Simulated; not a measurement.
WSi₂: single-point calculation

WSi₂ (I4/mmm, 3 atoms in the cell), computed with DFT, PBE, plane waves, PAW, spin-polarised.

The structure derives from an entry of the Crystallography Open Database.

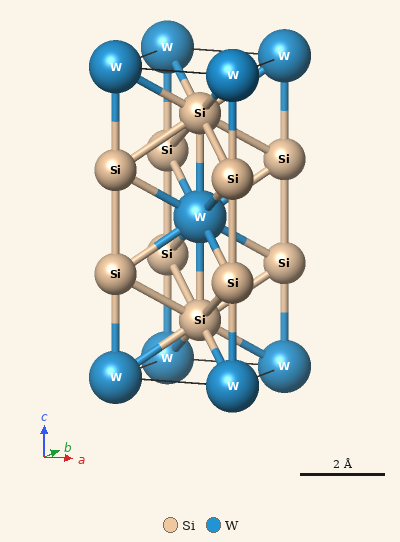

*The structure (ball-and-stick view of the cell 2 times as large as that of the calculation, set on its symmetry axes, seen slightly off an axis). An atom can appear more than once, as a periodic image.*

**Summary**

| quantity | value |
| --- | --- |
| outcome | converged |
| space group (tolerance 0.01 Å) | I4/mmm (139) |
| electrons treated | 22 |
| free energy | −11656.9578 eV |
| Fermi energy | 19.020 eV |
| gap on the k-point mesh | none (metallic) |
| net moment of the cell | 0.00 μB |
| integrated absolute moment | 0.00 μB |
| pressure | 36.68 GPa |
| largest force (length of the vector) | 0.001 eV/Å |
| hardware | 1 thread of Arm Neoverse V1, 24 GiB of memory available, shared host |
| wall time | 60 s |
| peak memory | 0.69 GiB |

**Notes**

Settings chosen away from the usual ones: scf.occupations.method set to methfessel_paxton (from gaussian); scf.occupations.width set to 0.001 (from 0.1); magnetization set to {"spin_polarized": true}. The program warns: some starting moments were not kept; the state was not tested for a lower one. Spin–orbit coupling is left out, which matters for W. The cell is under a pressure of 37 GPa at this level, so it is not at its equilibrium volume.

**Input file**
```yaml
crystal:
  lattice:
    - [-1.5420485531, 1.5420485531, 3.7945765863]
    - [1.5420485531, -1.5420485531, 3.7945765863]
    - [1.5420485531, 1.5420485531, -3.7945765863]
  atoms:
    - { symbol: Si, position: [0.3326819724, 0.3326819724, 0.0], spin: 0.2 }
    - { symbol: Si, position: [0.6673180276, 0.6673180276, 0.0], spin: 0.2 }
    - { symbol: W, position: [0.0, 0.0, 0.0], spin: 0.2 }
basis:
  ecutwfc: 420
kpoints:
  mp_grid: { grid: [18, 18, 18] }
hamiltonian:
  xc: pbe
scf:
  occupations: { method: methfessel_paxton, width: 0.001 }
output:
  forces: true
  eigenvalues: true
  stress: true
magnetization:
  spin_polarized: true
```

Launch command:
```bash
dft run input.yaml --threads 1 --pin off --max-ram 2560MiB --backend cpu --events-out ev --progress --plain --runs-dir out
```

**The program's output**
```
basis.fft_grid_basis auto: the FFT boxes are laid along the combinations [[1, 0, 1], [0, 1, 1], [0, 0, 1]] of the cell's own vectors, 3.084, 3.084 and 4.377 Å long. The dense box has 24×24×30 points. Along the cell's own vectors, as sized, it would have 30×30×30, 1.56 times as many. Of the 16 symmetry operations that the crystal satisfies within crystal.symmetry.tolerance (time reversal apart; of a slab, those that keep its plane) the dense box along the cell's own vectors carries 16, and the one as laid loses 12 of those. basis.fft_grid_basis: typed keeps the cell's own vectors: state it where this run's energies or levels are differenced outside the engine with another run's, or held beside a run that keeps those vectors.
Engine: dft, aarch64-unknown-linux-gnu
Pseudopotentials: kind: paw
Pseudopotential: Si, paw, valence charge 4, recommended cutoff 420 eV (normal), Si.paw
Pseudopotential: W, paw, valence charge 14, recommended cutoff 420 eV (normal), W.paw
Functional definition: PBE
  parameter kappa = 0.804
  parameter beta = 0.06672455060314922
  exchange = pbe_x(kappa = kappa, mu = beta*pi^2/3)
  correlation = pbe_c(beta = beta)
Crystal: 3 atoms, lattice volume = 36.093 Å³
Basis set: ecut = 420 eV, 737 PW (Γ), FFT grids on a1+a3, a2+a3, a3, exchange–correlation on 48×48×60 points (8 copies of the dense FFT grid, shifted against one another)
Bands: 16, of which v1, the nominal top of the filled ones, is band 11 counted from 1 (10 counted from 0)
Symmetry: 16 space group operations
Space group: I4/mmm (ITA 139), of the structure as read, at distance tolerance 3.3e-5 Å
Magnetic group: BNS 139.531 (UNI 1191), of the structure as read, at distance tolerance 3.3e-5 Å
k-points: 480 of 5832
Non-local potential: Si, projectors of the file, l = 0: 2, l = 1: 2, l = 2: 2
Non-local potential: W, projectors of the file, l = 0: 3, l = 1: 2, l = 2: 2, l = 3: 1
PAW form: soft (Blöchl's): semilocal exchange-correlation on the pseudo side does not see the compensation charge
PAW one-centre angular grid: Si, 110 points (default); XC on 64 Gauss nodes
PAW one-centre angular grid: W, 590 points (default); XC on 64 Gauss nodes
Initial density: superposition of atomic densities (chi_scale 0.1, normalization cell)
Starting moments: Σ|m| = 0.6 μB on 3 of 3 sites
Initial wavefunctions: pseudopotential atomic-orbital guess
Functional: x = pbe(κ = 0.804, μ = 0.2195149727645171), c = pbe(β = 0.06672455060314922)
iter 1 solved again at ethr=2.27e-3 eV; its pass at ethr=3.10e-3 eV (dr2=5.00e-1 eV) is discarded
SCF iter   1: F=—  HF=-11651.435678 eV  |F-HF|=—  |Δ(HF+E_count)|=         —  Δρ=2.38e-2 (↑2.38e-2 ↓2.24e-2)  dr2=4.99e-1  dr2_m=2.44e-2  M=0.018 μB ∫|m|=0.028 μB  β_m=0.30  ethr=2.27e-3  ⟨swp⟩=1.0  Hψ=113946  notcnv=0
Mixer restart at iter 1: flushing history
preconditioner: auto → none  [insulator: Δε(μ)=0.005 eV  Ē_g=9.544 eV  σ=0.001 eV  W_gap=1.00  n_scr=10 (ndim 8)  ℏωp=23.1 eV  f_vac=0.000  D(μ)=0.01/eV (n_scr^D=0)  ε∞_Penn≈6.9]
SCF iter   2: F=—  HF=-11653.888299 eV  |F-HF|=—  |Δ(HF+E_count)|=    2.45e0  Δρ=1.60e-2 (↑1.60e-2 ↓1.51e-2)  dr2=1.91e-1  dr2_m=1.23e-2  M=0.011 μB ∫|m|=0.021 μB  β_m=0.54  ethr=2.27e-3  ⟨swp⟩=2.0  Hψ=19525  notcnv=0
SCF iter   3: F=—  HF=-11656.805368 eV  |F-HF|=—  |Δ(HF+E_count)|=    2.92e0  Δρ=3.02e-3 (↑3.02e-3 ↓2.99e-3)  dr2=7.25e-3  dr2_m=3.71e-4  M=0.005 μB ∫|m|=0.007 μB  β_m=0.55  ethr=8.68e-4  ⟨swp⟩=2.8  Hψ=29454  notcnv=0
SCF iter   4: F=—  HF=-11656.940019 eV  |F-HF|=—  |Δ(HF+E_count)|=   1.35e-1  Δρ=1.06e-3 (↑1.00e-3 ↓1.06e-3)  dr2=1.64e-3  dr2_m=2.96e-5  M=0.003 μB ∫|m|=0.003 μB  β_m=0.57  ethr=3.30e-5  ⟨swp⟩=2.4  Hψ=27593  notcnv=0  defer=21
SCF iter   5: F=—  HF=-11656.956210 eV  |F-HF|=—  |Δ(HF+E_count)|=   1.62e-2  Δρ=3.29e-4 (↑3.16e-4 ↓3.29e-4)  dr2=9.54e-5  dr2_m=3.14e-6  M=0.002 μB ∫|m|=0.003 μB  β_m=0.61  ethr=7.48e-6  ⟨swp⟩=2.1  Hψ=26836  notcnv=0  defer=60
SCF iter   6: F=—  HF=-11656.957749 eV  |F-HF|=—  |Δ(HF+E_count)|=   1.54e-3  Δρ=9.80e-5 (↑9.03e-5 ↓9.80e-5)  dr2=8.60e-6  dr2_m=5.80e-7  M=0.000 μB ∫|m|=0.000 μB  β_m=0.77  ethr=4.34e-7  ⟨swp⟩=2.3  Hψ=27864  notcnv=0  defer=132
SCF iter   7: F=—  HF=-11656.957781 eV  |F-HF|=—  |Δ(HF+E_count)|=         —  Δρ=1.99e-5 (↑1.23e-5 ↓1.99e-5)  dr2=6.05e-7  dr2_m=1.66e-8  M=0.000 μB ∫|m|=0.000 μB  β_m=0.77  ethr=3.91e-8  ⟨swp⟩=2.2  Hψ=27250  notcnv=0  defer=137
Mixer restart at iter 7: flushing history
iteration 7: the input's own smearing fills from here on; a Gaussian of 0.001 eV has filled iterations ahead of it
SCF iter   8: F=—  HF=-11656.957782 eV  |F-HF|=—  |Δ(HF+E_count)|=   2.76e-7  S|Δr|=    0.00e0  Δρ=2.46e-5 (↑2.46e-5 ↓2.04e-5)  dr2=1.59e-6  dr2_m=2.96e-9  M=-0.000 μB ∫|m|=0.000 μB  β_m=0.77  ethr=2.75e-9  ⟨swp⟩=2.6  Hψ=31123  notcnv=0  defer=137
SCF iter   9: F=—  HF=-11656.957781 eV  |F-HF|=—  |Δ(HF+E_count)|=   3.94e-7  S|Δr|=    0.00e0  Δρ=3.59e-6 (↑1.68e-6 ↓3.59e-6)  dr2=8.84e-9  dr2_m=1.71e-9  M=0.000 μB ∫|m|=0.000 μB  β_m=0.75  ethr=4.55e-10  ⟨swp⟩=3.3  Hψ=58745  notcnv=0
SCF iter  10: F=—  HF=-11656.957781 eV  |F-HF|=—  |Δ(HF+E_count)|=  8.89e-10  S|Δr|=    0.00e0  Δρ=1.17e-6 (↑1.02e-6 ↓1.17e-6)  dr2=4.78e-10  dr2_m=3.40e-10  M=0.000 μB ∫|m|=0.000 μB  β_m=0.74  ethr=4.02e-11  ⟨swp⟩=3.1  Hψ=36488  notcnv=0
SCF iter  11: F=—  HF=-11656.957781 eV  |F-HF|=—  |Δ(HF+E_count)|=  5.24e-10  S|Δr|=    0.00e0  Δρ=3.84e-7 (↑3.84e-7 ↓3.29e-7)  dr2=3.21e-11  dr2_m=3.81e-11  M=0.000 μB ∫|m|=0.000 μB  β_m=0.75  ethr=2.17e-12  ⟨swp⟩=3.0  Hψ=34139  notcnv=0
SCF iter  12: F=-11656.957781 eV  HF=-11656.957781 eV  |F-HF|=5.46e-12  |Δ(HF+E_count)|=  7.46e-11  S|Δr|=    0.00e0  Δρ=7.80e-8 (↑7.80e-8 ↓6.57e-8)  dr2=5.31e-13  dr2_m=1.45e-12  M=0.000 μB ∫|m|=0.000 μB  ethr=1.00e-12  ⟨swp⟩=2.0  Hψ=25906  notcnv=0
SCF 1 converged in 12 iterations: F = -11656.957781 eV  dr2 = 5.31e-13
  greatest PAW one-centre occupation: 0.999 electrons in one spin orbital (limit 2), on the W atom at site 2 (counted from 0), in its partial waves of l = 0
```

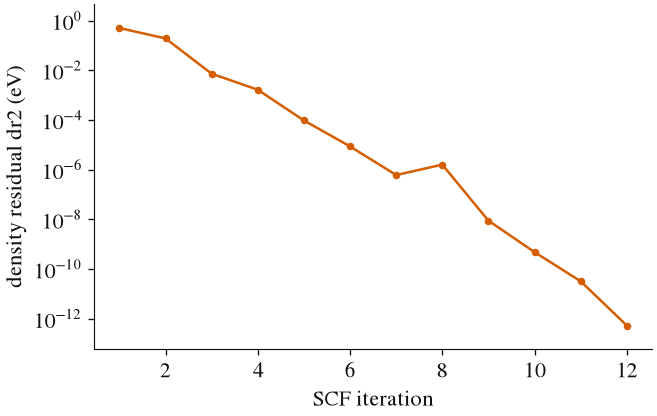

*Convergence of the self-consistent field: density residual dr2 against the SCF iteration.*

The residual comes down, with one marked jump up, by a factor of about 2.5, at step 8.

```
the search or the solves at the SCF's close seem to have found levels that the self-consistency loop had missed (the run counts 2). By its estimate they hold under 1e-12 electrons; where the run keeps them, the occupations were computed again with them
WARN: the starting moments were not kept: the SCF closed with an absolute magnetisation of 1.9e-6 μB, where they sum to 0.6 μB in size (3 sites). That is at most 0.1 of that sum. Measured as dr2_m measures the in/out step, that magnetisation stands 4.1e-13 eV from none, at or under the dr2_threshold of 1.0e-7 eV: it is no larger than a step whose dr2_m would equal this threshold. The system may hold no moment; this SCF shows only that its start led to no more than that. To try another start: raise the starting moments (crystal.atoms[].spin, magnetization.per_species, magnetization.initial_magnetization, or on a non-collinear deck that types none of these the spinor_matrix: blocks that start its atoms; where the total moment is fixed, keep their sum and leave initial_magnetization as it is; typed ones take the place of any that the run laid by itself, positive ones on a crystal's lanthanoids without a Hubbard term where scf.initial_density.shell_occupations: [] is typed) or, if the notice of its spin-set hold's release reads "site moments contracting" or "site moments show no strong build", lengthen the hold (scf.mixing.spin_hold: { on: { confirm: 4 } }). Each may lead to a state that holds a moment. A second SCF, from the converged charge density, with the starting moments and any scf.initial_density.shell_occupations laid on it anew, would have followed, and was not run: the deck does not ask for one (magnetization.retry_lost_moments is false, the default). To let it run, set magnetization.retry_lost_moments: true and run the deck again, where that key's refused combinations let it; where memory then withholds it, that run's warning says so.
this state was not tested for a lower state beside it, because cold or Methfessel-Paxton smearing, or corrected tetrahedra, fill the levels in a way that the test cannot read (fill_not_monotonic; see scf.lower_state_search)
SCF converged after 12 iterations
Magnetization: 0.0000 μB (11.0000 up, 11.0000 down)
Absolute magnetization: 0.0000 μB (∫|ρ↑−ρ↓|, with the PAW one-centre terms)
Spin contamination: 0.0000 ħ² per cell (⟨S²⟩ above its minimum at these occupations)
Per-site moments (μB) at R_I (Å): [(3.039084691750412e-7, 1.0378931976427275), (3.0390846914234577e-7, 1.0378931976427275), (-5.59316680400881e-7, 1.0409578653787155)]
Free energy (F): -11656.957781 eV
Harris-Foulkes:  -11656.957781 eV  (|F-HF|=5.46e-12)
Internal energy: -11656.957782 eV  (E = F + TS)
E sigma→0 (E₀):  -11656.957781 eV
Entropy (-TS):   0.000000 eV (0.000 meV/atom)
Fermi energy:    19.020165 eV
Step filling:    the computed levels leave a gap of 0.0028 eV = 2.8 smearing widths at the electron count; against every level under it full and every level over it empty, smearing changes F+E_penalty+E_count by +7.28e-5 meV and its σ→0 estimate by -1.21e-5 meV
--- Per-component energies (eV) ---
  E_band       = -34.541376
  E_kinetic    = 553.928941
  E_local      = -868.839432  (includes V_loc(G=0)·N_el)
  E_nonlocal   = 52.707106
  E_hartree    = 352.015997
  E_xc         = -386.621221
  E_vxc        = -344.739010  (∫ρ·V_xc dr)
  E_paw        = -9589.393603  (= ΣΔE_a)
  E_vpaw       = -131.630904  (= ΣTr[D̂ρ^β])
  E_aug_tail   = -0.000056  (compensation charges beyond the density's cutoff)
  E_ewald      = -1770.755514
  E_smearing   = 0.000000  (= −TS)
  E_closure    = 0.000000  (closes the sum)
  Σ components = -11656.957781   (vs F -11656.957781, Δ=0.00e0)
--- Forces (eV/Å), atoms counted from 1 ---
  atom   1  Si     0.00000000    -0.00000000     0.00135986
  atom   2  Si     0.00000000    -0.00000000    -0.00135986
  atom   3  W     -0.00000000     0.00000000    -0.00000000
  max |Σ_I F_I| component: 9.71e-17 eV/Å
--- Stress (GPa, compression-positive) ---
       36.683530       0.000000      -0.000000
        0.000000      36.683530      -0.000000
       -0.000000      -0.000000      36.673694
  P = ⅓ Tr σ = 36.6803 GPa (366.803 kbar)
--- Band table (eV; the first three rows and the last of 960) ---
  k-point 0 ↑: bands = ["-54.5052", "-18.9503", "-18.8232", "-18.8232", "3.9506", "11.4278", "15.1458", "15.3055", "15.8592", "15.8592", "19.8544", "21.4590", "22.5534", "22.6502", "22.6502", "24.2648"]
  k-point 1 ↑: bands = ["-54.5043", "-18.9482", "-18.8338", "-18.8323", "4.0627", "11.5339", "14.8085", "15.1858", "15.5374", "16.3632", "19.2781", "21.8693", "22.3967", "22.7344", "22.8032", "24.2561"]
  k-point 2 ↑: bands = ["-54.5018", "-18.9421", "-18.8637", "-18.8583", "4.3933", "11.8351", "14.2002", "14.7961", "15.3072", "16.9269", "18.0443", "22.2049", "22.7661", "22.9592", "23.0946", "24.0982"]
  k-point 479 ↓: bands = ["-54.5048", "-18.9819", "-18.8252", "-18.8252", "6.4080", "7.3394", "14.5328", "16.0336", "18.2324", "18.2324", "18.4520", "18.4520", "20.0753", "23.8198", "25.1019", "25.3690"]
```

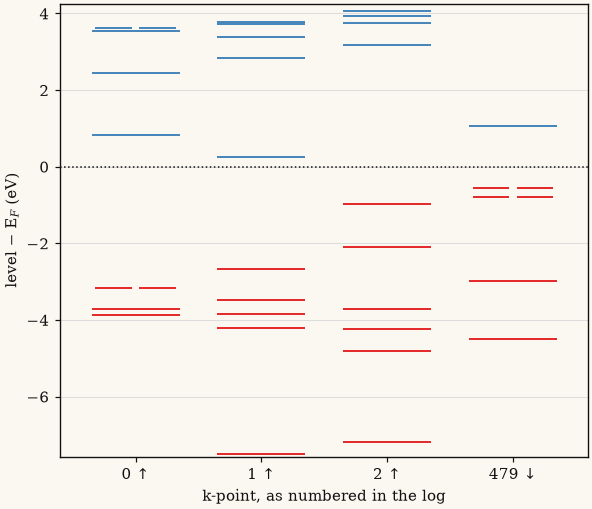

*Kohn–Sham levels near the Fermi level (dotted) at the few k-points that the log prints; levels within 0.02 eV of each other stand side by side.*

The system is metallic on the full mesh.
